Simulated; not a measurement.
# Hf3ZrTe8: properties of a relaxed candidate

This session takes a relaxed cell of Hf3ZrTe8 and sets out to see whether it has a gap, which orbitals make up the states near it and how charge is shared and see how the gap depends on the functional.

Computed with an electronic-structure code (DFT PBE, scalar-relativistic, plane waves, PAW, unless a step names another level, unless a step's input says otherwise).

## Step 1: The system as given

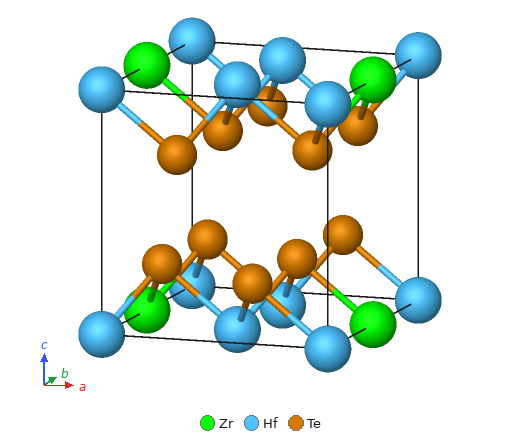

Start, viewed slightly off an axis; zirconium green, hafnium blue, tellurium orange. Atoms on the faces are drawn again on the opposite ones.

Structure file:

```
Zr Hf Te
1.0
     6.89050    0.00000    0.00236
     0.00000    7.95324    0.00000
    -0.00100    0.00000    7.17087
Zr Hf Te
1 3 8
Cartesian
  0.0000 3.9766 0.0000
  0.0000 0.0000 0.0000
  3.4453 5.9615 0.0012
  3.4453 1.9917 0.0012
  1.1559 5.9770 1.7804
  4.5788 3.9766 1.7830
  1.1559 1.9762 1.7804
  4.5952 0.0000 1.7721
  5.7336 5.9770 5.3929
  2.3107 3.9766 5.3902
  5.7336 1.9762 5.3929
  2.2943 0.0000 5.4012
```

The cell was relaxed beforehand at this level, from a generated guess; it is a trial structure. At a tolerance of 0.05 Å it has space group P2/m (No. 10); it has 32.75 Å³/atom, an uncorrected energy of -0.84 eV/atom over the elements.

## Step 2: Static run: bands, density of states and charges

The input, input.yaml:

```yaml
crystal:
  lattice:
    - [6.8905000034, 0.0, 0.0023598641]
    - [0.0, 7.9532399189, 0.0]
    - [-0.0009964793, 0.0, 7.1708663982]
  atoms:
    - { symbol: Zr, position: [0.0, 0.5, 0.0] }
    - { symbol: Hf, position: [0.0, 0.0, 0.0] }
    - { symbol: Hf, position: [0.5, 0.7495678917, 0.0] }
    - { symbol: Hf, position: [0.5, 0.2504321083, 0.0] }
    - { symbol: Te, position: [0.1677931093, 0.7515177213, 0.2482236914] }
    - { symbol: Te, position: [0.6645434112, 0.5, 0.2484309934] }
    - { symbol: Te, position: [0.1677931093, 0.2484822787, 0.2482236914] }
    - { symbol: Te, position: [0.66692225, 0.0, 0.2468998811] }
    - { symbol: Te, position: [0.8322068907, 0.7515177213, 0.7517763086] }
    - { symbol: Te, position: [0.3354565888, 0.5, 0.7515690066] }
    - { symbol: Te, position: [0.8322068907, 0.2484822787, 0.7517763086] }
    - { symbol: Te, position: [0.33307775, 0.0, 0.7531001189] }
basis:
  ecutwfc: 420
kpoints:
  mp_grid: { grid: [6, 6, 6] }
  band_path:
    path:
      - [0.0, 0.0, 0.0]
      - [0.0, -0.5, 0.0]
      - [0.0, -0.5, -0.5]
      - [0.0, 0.0, -0.5]
      - [0.0, 0.0, 0.0]
      - [-0.5, 0.0, -0.5]
      - [-0.5, -0.5, -0.5]
      - [0.0, -0.5, 0.0]
      - [-0.5, -0.5, 0.0]
      - [-0.5, 0.0, 0.0]
      - [0.0, 0.0, 0.0]
    npoints: 10
hamiltonian:
  xc: pbe
scf:
  occupations: { method: gaussian, width: 0.1 }
  n_extra_bands: 30
output:
  forces: true
  stress: true
  eigenvalues: true
  populations: true
  dos: { projected: true, de: 0.02, nscf_kmesh: { grid: [8, 8, 8] } }
  bader: false
```

Launch:

```
dft run input.yaml --threads 4 --pin off --max-ram 8192MiB --backend cpu --events-out ev --progress --plain --runs-dir out
```

Output:

```text
Warning: RAYON_NUM_THREADS=4 ignored (pool sized by the plan → 4); use --threads N
scf.n_extra_bands = 30 over 109 filled bands (N_el = 218.0): the run solves 139 bands
Engine: dft, x86_64-unknown-linux-gnu
Pseudopotentials: kind: paw
Pseudopotential: Zr, paw, valence charge 12, recommended cutoff 420 eV (normal), Zr.paw
Pseudopotential: Hf, paw, valence charge 26, recommended cutoff 420 eV (normal), Hf.paw
Pseudopotential: Te, paw, valence charge 16, recommended cutoff 420 eV (normal), Te.paw
Functional definition: PBE
  parameter kappa = 0.804
  parameter beta = 0.06672455060314922
  exchange = pbe_x(kappa = kappa, mu = beta*pi^2/3)
  correlation = pbe_c(beta = beta)
Crystal: 12 atoms, lattice volume = 392.976 Å³
Basis set: ecut = 420 eV, 7687 PW (Γ), exchange–correlation on 96×108×96 points (8 copies of the dense FFT grid, shifted against one another)
Bands: 139, of which v1, the nominal top of the filled ones, is band 109 counted from 1 (108 counted from 0)
Symmetry: 4 space group operations
Space group: P2/m (ITA 10), of the structure as read, at distance tolerance 7.3e-5 Å
k-points: 80 of 216
Non-local potential: Zr, projectors of the file, l = 0: 3, l = 1: 2, l = 2: 2, l = 3: 2
Non-local potential: Hf, projectors of the file, l = 0: 3, l = 1: 2, l = 2: 2, l = 3: 3
Non-local potential: Te, projectors of the file, l = 0: 2, l = 1: 2, l = 2: 2, l = 3: 2
PAW form: soft (Blöchl's): semilocal exchange-correlation on the pseudo side does not see the compensation charge
PAW one-centre angular grid: Zr, 590 points (default); XC on 64 Gauss nodes
PAW one-centre angular grid: Hf, 590 points (default); XC on 64 Gauss nodes
PAW one-centre angular grid: Te, 590 points (default); XC on 64 Gauss nodes
Initial density: superposition of atomic densities (neutral atoms: chi_scale 0, normalization atom), corrected by the library's trained network
Initial wavefunctions: pseudopotential atomic-orbital guess
Functional: x = pbe(κ = 0.804, μ = 0.2195149727645171), c = pbe(β = 0.06672455060314922)
SCF iter   1: F=—  HF=-107197.702279 eV  |F-HF|=—  |Δ(HF+E_count)|=         —  Δρ=1.35e-3  dr2=6.59e-3  ethr=1.77e-3  ⟨swp⟩=6.0  Hψ=40033  notcnv=0  defer=192
preconditioner: auto → LDOS  [metal: Δε(μ)=0.014 eV  Ē_g=11.409 eV  σ=0.100 eV  W_gap=0.08  n_scr=90 (ndim 8)  ℏωp=19.3 eV  f_vac=0.106  D(μ)=3.24/eV (n_scr^D=14)  β→1.0]
SCF iter   2: F=—  HF=-107197.706261 eV  |F-HF|=—  |Δ(HF+E_count)|=   3.98e-3  Δρ=6.02e-4  dr2=6.20e-3  ethr=3.02e-6  ⟨swp⟩=3.0  Hψ=22660  notcnv=0  defer=381
SCF iter   3: F=—  HF=-107197.705424 eV  |F-HF|=—  |Δ(HF+E_count)|=   8.36e-4  Δρ=3.20e-4  dr2=1.77e-3  ethr=2.84e-6  ⟨swp⟩=2.0  Hψ=17718  notcnv=0  defer=381
SCF iter   4: F=—  HF=-107197.705196 eV  |F-HF|=—  |Δ(HF+E_count)|=   2.28e-4  Δρ=9.95e-5  dr2=1.44e-4  ethr=8.12e-7  ⟨swp⟩=2.0  Hψ=11223  notcnv=0  defer=381
SCF iter   5: F=—  HF=-107197.705171 eV  |F-HF|=—  |Δ(HF+E_count)|=   2.53e-5  Δρ=2.56e-5  dr2=1.18e-5  ethr=6.61e-8  ⟨swp⟩=3.0  Hψ=18012  notcnv=0  defer=381
SCF iter   6: F=—  HF=-107197.705339 eV  |F-HF|=—  |Δ(HF+E_count)|=   1.68e-4  Δρ=6.40e-6  dr2=4.04e-7  ethr=5.40e-9  ⟨swp⟩=2.0  Hψ=12852  notcnv=0  defer=381
SCF iter   7: F=-107197.705339 eV  HF=-107197.705339 eV  |F-HF|=1.57e-8  |Δ(HF+E_count)|=   4.17e-8  Δρ=2.31e-6  dr2=1.76e-8  ethr=4.59e-11  ⟨swp⟩=11.9  Hψ=51559  notcnv=0
SCF 1 converged in 7 iterations: F = -107197.705339 eV  dr2 = 1.76e-8
NSCF: frozen V_eff on 101 k-points
NSCF: frozen V_eff on 170 k-points
SCF converged after 7 iterations
Free energy (F): -107197.705339 eV
Harris-Foulkes:  -107197.705339 eV  (|F-HF|=1.57e-8)
Internal energy: -107197.689280 eV  (E = F + TS)
E sigma→0 (E₀):  -107197.697310 eV
Entropy (-TS):   -0.016060 eV (-1.338 meV/atom)
Fermi energy:    9.687482 eV
--- Per-component energies (eV) ---
  E_band       = -2842.593319
  E_kinetic    = 3034.101503
  E_local      = -36495.272578  (includes V_loc(G=0)·N_el)
  E_nonlocal   = -6134.576742
  E_hartree    = 18707.672520
  E_xc         = -2051.955600
  E_vxc        = -1817.212819  (∫ρ·V_xc dr)
  E_paw        = -61033.428702  (= ΣΔE_a)
  E_vpaw       = 1155.005516  (= ΣTr[D̂ρ^β])
  E_aug_tail   = -0.001509  (compensation charges beyond the density's cutoff)
  E_ewald      = -23224.228172
  E_smearing   = -0.016060  (= −TS)
  E_closure    = -0.000000  (closes the sum)
  Σ components = -107197.705339   (vs F -107197.705339, Δ=0.00e0)
--- Forces (eV/Å), atoms counted from 1 ---
  atom   1  Zr     0.00000000     0.00000000     0.00000000
  atom   2  Hf     0.00000000     0.00000000    -0.00000000
  atom   3  Hf     0.00000000    -0.00074295     0.00000000
  atom   4  Hf     0.00000000     0.00074295     0.00000000
  atom   5  Te    -0.00021780     0.00006251     0.00086627
  atom   6  Te    -0.00106504    -0.00000000     0.00072623
  atom   7  Te    -0.00021780    -0.00006251     0.00086627
  atom   8  Te    -0.00138291    -0.00000000     0.00093426
  atom   9  Te     0.00021780     0.00006251    -0.00086627
  atom  10  Te     0.00106504     0.00000000    -0.00072623
  atom  11  Te     0.00021780    -0.00006251    -0.00086627
  atom  12  Te     0.00138291     0.00000000    -0.00093426
  max |Σ_I F_I| component: 1.08e-19 eV/Å
--- Stress (GPa, compression-positive) ---
        0.005744      -0.000000      -0.001337
       -0.000000      -0.003755      -0.000000
       -0.001337      -0.000000       0.006989
  P = ⅓ Tr σ = 0.0030 GPa (0.030 kbar)
--- Band table (eV; the first three rows and the last of 80) ---
  k-point 0: bands = ["-53.2450", "-53.2443", "-53.2340", "-40.0743", "-26.6682", "-26.6669", "-26.6665", "-26.6656", "-26.6644", "-26.6644", "-26.6640", "-26.6640", "-26.6631", "-26.6625", "-26.6617", "-26.6615", "-26.6612", "-26.6609", "-26.6604", "-26.6592", "-26.6489", "-26.6487", "-26.6486", "-26.6481", "-26.6477", "-26.6477", "-26.6470", "-26.6469", "-26.6464", "-26.6463", "-26.6461", "-26.6460", "-26.6460", "-26.6450", "-26.6439", "-26.6434", "-26.6383", "-26.6376", "-26.6354", "-26.6354", "-26.6345", "-26.6339", "-26.6327", "-26.6326", "-21.9042", "-21.9004", "-21.8740", "-21.8693", "-21.8544", "-21.8518", "-21.8416", "-21.8289", "-21.8199", "-18.0958", "-18.0952", "-18.0593", "-3.2371", "-3.2323", "-3.2280", "-3.2246", "-3.2238", "-3.2149", "-3.2140", "-3.2100", "-3.2074", "-3.2073", "-3.2055", "-3.2053", "-3.2047", "-3.2037", "-3.1991", "-3.1984", "-3.1960", "-3.1946", "-3.1931", "-3.1917", "-3.1911", "-2.2535", "-1.0879", "-0.9578", "-0.9452", "-0.9228", "-0.7746", "-0.7680", "-0.7620", "4.7701", "4.8844", "5.4504", "5.6874", "6.2057", "6.2304", "6.2707", "6.7506", "6.7878", "6.9288", "6.9899", "7.0992", "7.3208", "7.3693", "7.4223", "7.5616", "7.6302", "7.6368", "7.9539", "8.0186", "8.5512", "9.3383", "9.7596", "10.0669", "10.0730", "10.4133", "10.5298", "10.5363", "10.9579", "11.1039", "11.5258", "11.6992", "11.9178", "12.0077", "12.1087", "12.1816", "12.5704", "12.8309", "13.0311", "13.4535", "13.5609", "13.8331", "13.8724", "14.0543", "14.1155", "14.1672", "14.2053", "14.3628", "14.3838", "15.4896", "16.4719", "16.4955", "16.5934", "16.8913"]
  k-point 1: bands = ["-53.2450", "-53.2443", "-53.2340", "-40.0743", "-26.6682", "-26.6669", "-26.6665", "-26.6657", "-26.6644", "-26.6644", "-26.6640", "-26.6639", "-26.6630", "-26.6625", "-26.6617", "-26.6616", "-26.6612", "-26.6609", "-26.6603", "-26.6593", "-26.6489", "-26.6488", "-26.6487", "-26.6481", "-26.6478", "-26.6476", "-26.6470", "-26.6469", "-26.6464", "-26.6462", "-26.6461", "-26.6460", "-26.6460", "-26.6450", "-26.6439", "-26.6434", "-26.6382", "-26.6376", "-26.6354", "-26.6353", "-26.6344", "-26.6339", "-26.6327", "-26.6326", "-21.9042", "-21.9004", "-21.8740", "-21.8693", "-21.8544", "-21.8518", "-21.8416", "-21.8289", "-21.8199", "-18.0958", "-18.0952", "-18.0593", "-3.2372", "-3.2323", "-3.2280", "-3.2246", "-3.2238", "-3.2149", "-3.2141", "-3.2100", "-3.2074", "-3.2074", "-3.2054", "-3.2053", "-3.2047", "-3.2037", "-3.1991", "-3.1984", "-3.1960", "-3.1946", "-3.1931", "-3.1917", "-3.1911", "-2.2176", "-1.1508", "-0.9652", "-0.9334", "-0.9260", "-0.7836", "-0.7799", "-0.7384", "4.7901", "5.0204", "5.4388", "5.6750", "6.1028", "6.1284", "6.1367", "6.8334", "6.8685", "7.0220", "7.0694", "7.0792", "7.3289", "7.3762", "7.5299", "7.6376", "7.6441", "7.6798", "7.9467", "8.0038", "8.6065", "8.8097", "9.7307", "10.0370", "10.0430", "10.5252", "10.5284", "10.6353", "10.9559", "11.0557", "11.4382", "11.5624", "11.9272", "12.0008", "12.1176", "12.1908", "12.6404", "12.8522", "13.0385", "13.5107", "13.6205", "13.8621", "14.0211", "14.0328", "14.1863", "14.3092", "14.3868", "14.4535", "14.7020", "15.0709", "15.7967", "15.9005", "16.4179", "16.8519"]
  k-point 2: bands = ["-53.2450", "-53.2443", "-53.2340", "-40.0743", "-26.6683", "-26.6670", "-26.6666", "-26.6658", "-26.6644", "-26.6643", "-26.6641", "-26.6637", "-26.6630", "-26.6624", "-26.6618", "-26.6616", "-26.6612", "-26.6607", "-26.6603", "-26.6595", "-26.6489", "-26.6488", "-26.6487", "-26.6480", "-26.6479", "-26.6475", "-26.6470", "-26.6470", "-26.6463", "-26.6462", "-26.6461", "-26.6461", "-26.6459", "-26.6451", "-26.6439", "-26.6436", "-26.6381", "-26.6377", "-26.6354", "-26.6353", "-26.6344", "-26.6339", "-26.6326", "-26.6326", "-21.9042", "-21.9004", "-21.8740", "-21.8693", "-21.8544", "-21.8518", "-21.8416", "-21.8289", "-21.8199", "-18.0958", "-18.0952", "-18.0593", "-3.2373", "-3.2323", "-3.2280", "-3.2246", "-3.2239", "-3.2149", "-3.2142", "-3.2098", "-3.2074", "-3.2074", "-3.2054", "-3.2053", "-3.2047", "-3.2037", "-3.1991", "-3.1984", "-3.1960", "-3.1946", "-3.1931", "-3.1916", "-3.1911", "-2.1325", "-1.2880", "-0.9926", "-0.9012", "-0.9005", "-0.8148", "-0.8125", "-0.6978", "4.7731", "5.4086", "5.4147", "5.6768", "5.9406", "5.9689", "5.9994", "6.8884", "6.9119", "7.0858", "7.2335", "7.2611", "7.3996", "7.4024", "7.4737", "7.6527", "7.6588", "7.9169", "7.9514", "7.9637", "8.1084", "8.7112", "9.6344", "9.9785", "9.9845", "10.5153", "10.5224", "10.7791", "10.9932", "10.9960", "11.2325", "11.3098", "11.9374", "11.9931", "12.1318", "12.2012", "12.7643", "12.9565", "13.1535", "13.5457", "13.7504", "13.8121", "14.0639", "14.1316", "14.2086", "14.3222", "14.6002", "15.0647", "15.0679", "15.2591", "15.2778", "15.5139", "15.6057", "16.3472"]
  k-point 79: bands = ["-53.2446", "-53.2446", "-53.2341", "-40.0743", "-26.6671", "-26.6669", "-26.6664", "-26.6651", "-26.6646", "-26.6644", "-26.6637", "-26.6636", "-26.6632", "-26.6626", "-26.6624", "-26.6619", "-26.6611", "-26.6605", "-26.6605", "-26.6601", "-26.6492", "-26.6487", "-26.6485", "-26.6485", "-26.6473", "-26.6473", "-26.6470", "-26.6470", "-26.6468", "-26.6463", "-26.6463", "-26.6460", "-26.6459", "-26.6448", "-26.6441", "-26.6436", "-26.6374", "-26.6373", "-26.6351", "-26.6349", "-26.6347", "-26.6346", "-26.6330", "-26.6328", "-21.8929", "-21.8892", "-21.8809", "-21.8770", "-21.8587", "-21.8551", "-21.8340", "-21.8339", "-21.8227", "-18.0961", "-18.0954", "-18.0594", "-3.2343", "-3.2342", "-3.2257", "-3.2257", "-3.2243", "-3.2161", "-3.2084", "-3.2078", "-3.2068", "-3.2067", "-3.2062", "-3.2058", "-3.2052", "-3.2044", "-3.2043", "-3.2036", "-3.1957", "-3.1955", "-3.1930", "-3.1918", "-3.1893", "-1.2502", "-1.2362", "-1.2317", "-1.1256", "-1.0151", "-1.0129", "-1.0089", "-0.9862", "5.6989", "5.6991", "5.7111", "5.9216", "6.0070", "6.0466", "6.0490", "6.1322", "7.1703", "7.2047", "7.2146", "7.2179", "7.4650", "7.4798", "7.4999", "7.5043", "7.9912", "8.0049", "8.0533", "8.0691", "8.2288", "8.2329", "8.2358", "8.3300", "10.3296", "10.4328", "10.5388", "10.5435", "11.1122", "11.4316", "11.4333", "11.4374", "12.0150", "12.0909", "12.2171", "12.2332", "12.7519", "12.8248", "13.0183", "13.0280", "13.3218", "13.4750", "13.5872", "13.5970", "14.8275", "14.8540", "14.8713", "15.3479", "15.5654", "15.5666", "15.5813", "15.6321", "16.6985", "16.7525"]
--- Löwdin populations: 12 sites ---
  site symbol       q [e]
     0     Zr     11.5145
     1     Hf     25.5704
     2     Hf     25.5677
     3     Hf     25.5677
     4     Te     16.1456
     5     Te     16.1469
     6     Te     16.1456
     7     Te     16.1372
     8     Te     16.1456
     9     Te     16.1469
    10     Te     16.1456
    11     Te     16.1372
  spilling = 0.002886 (of n_electrons = 218.000000)
```

Wall time 3.5 min (4 threads of Intel Xeon Platinum 8259CL at 2.50GHz (Skylake/Cascade Lake), shared host); peak memory 5.6 GiB.

By site:

| atom | Löwdin electrons |
| --- | --- |
| Zr1 | 11.51 |
| Hf2 | 25.57 |
| Hf3 | 25.57 |
| Hf4 | 25.57 |
| Te5 | 16.15 |
| Te6 | 16.15 |
| Te7 | 16.15 |
| Te8 | 16.14 |
| Te9 | 16.15 |
| Te10 | 16.15 |
| Te11 | 16.15 |
| Te12 | 16.14 |

The Löwdin counts miss 0.63 of the 218 electrons, which the atomic orbitals do not span, so they are no charges.

From bands.tsv, the levels nearest the Fermi level at the path's corners, in eV from the Fermi level:

```tsv
point	band 106	band 107	band 108	band 109	band 110	band 111	band 112	band 113
Γ	-1.14	-0.35	0.07	0.38	0.39	0.73	0.84	0.85
Z	-1.16	-1.16	-0.51	-0.49	0.68	0.84	1.32	1.43
D	-1.40	-1.36	-1.08	-1.06	0.90	1.07	1.08	1.22
B	-1.36	-0.93	-0.13	0.26	0.27	0.82	0.83	1.13
Γ	-1.14	-0.35	0.07	0.38	0.39	0.73	0.84	0.85
A	-0.94	-0.92	-0.84	-0.80	-0.14	-0.12	0.35	0.45
E	-1.46	-1.46	-1.45	-1.36	0.64	0.74	0.85	0.86
Z	-1.16	-1.16	-0.51	-0.49	0.68	0.84	1.32	1.43
C2	-1.21	-1.21	-1.19	-1.15	0.69	0.71	0.85	0.86
Y2	-0.87	-0.84	-0.83	-0.81	0.05	0.09	0.32	0.43
Γ	-1.14	-0.35	0.07	0.38	0.39	0.73	0.84	0.85
```

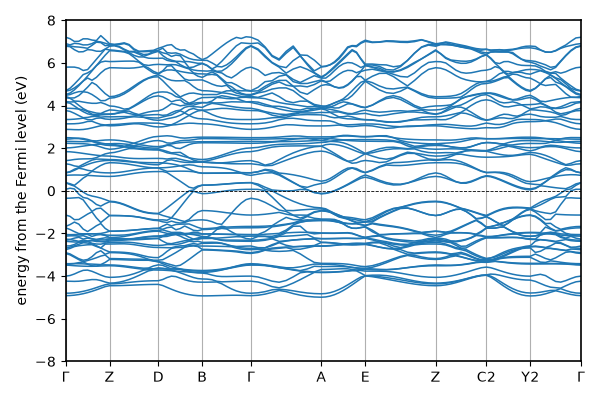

Bands along the path. Deeper bands lie below the window drawn.

Counts of states by energy window (eV from the Fermi level), total and by projection:

```csv
from,to,total,Zr 4d,Hf 5d,Te 5p
-5,-4,5.72,0.22,0.69,3.57
-4,-3,10.21,0.42,1.36,7.57
-3,-2,16.41,1.26,3.51,10.94
-2,-1,12.09,0.55,1.63,9.34
-1,0,3.52,0.22,0.51,2.67
0,1,6.35,1.69,3.03,1.28
1,2,8.13,1.70,4.06,1.99
2,3,10.17,1.53,6.46,1.34
3,4,11.55,1.44,3.88,3.71
4,5,7.54,0.25,1.82,1.86
```

The solved bands begin to run out at 5.8 eV, so nothing above is shown.

Below -5 eV lie 170 or so more states.

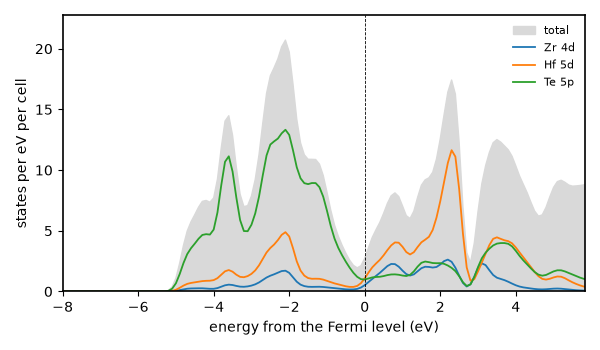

Total and projected density of states, smoothed over about 0.40 eV.

(Continued in part 2 of 2.)
